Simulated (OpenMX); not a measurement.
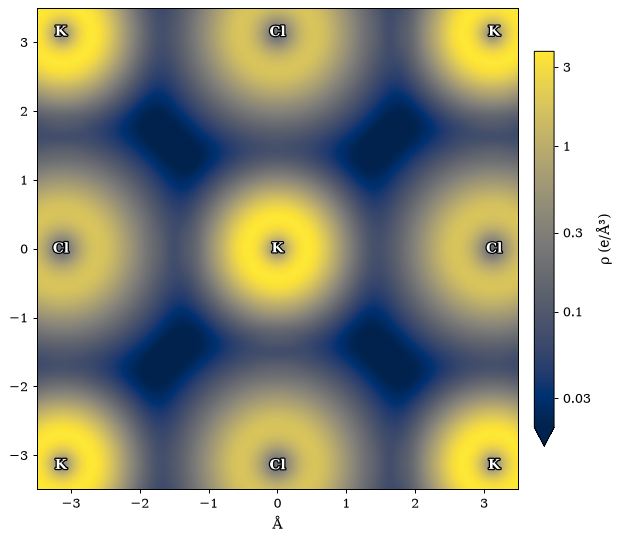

Figure 1: KCl. Valence electron density on the (100) plane of the conventional cell.

Space group Fm-3m; spin-polarised.

Level of theory: OpenMX Kohn-Sham DFT of a periodic cell, PBE, OpenMX 2013 PBE set in OpenMX.

The density is the valence pseudo-density of a pseudopotential calculation; it isn't the true density close to the nuclei.

```cif
data_structure
_symmetry_space_group_name_H-M 'P 1'
_symmetry_Int_Tables_number 1
_cell_length_a 6.2929
_cell_length_b 6.2929
_cell_length_c 6.2929
_cell_angle_alpha 90.000
_cell_angle_beta 90.000
_cell_angle_gamma 90.000
_cell_volume 249.21
loop_
_atom_site_label
_atom_site_type_symbol
_atom_site_fract_x
_atom_site_fract_y
_atom_site_fract_z
_atom_site_occupancy
K1 K 0.00000 0.00000 0.00000 1
K2 K 0.00000 0.50000 0.50000 1
K3 K 0.50000 0.00000 0.50000 1
K4 K 0.50000 0.50000 0.00000 1
Cl1 Cl 0.50000 0.00000 0.00000 1
Cl2 Cl 0.00000 0.50000 0.00000 1
Cl3 Cl 0.00000 0.00000 0.50000 1
Cl4 Cl 0.50000 0.50000 0.50000 1
```

Read the bonding off the picture.

Atoms in the plane: K and Cl. K–Cl (3.15 Å): the density is about 0.08 e/Å³ at the midpoint. Between the atoms the lowest density in this plane is 0.02 e/Å³.

Run time: the PBE single point behind this (8 atoms in its input) took 8.7 min (wall time) on one thread of Arm Neoverse V1. The host was shared with other jobs.
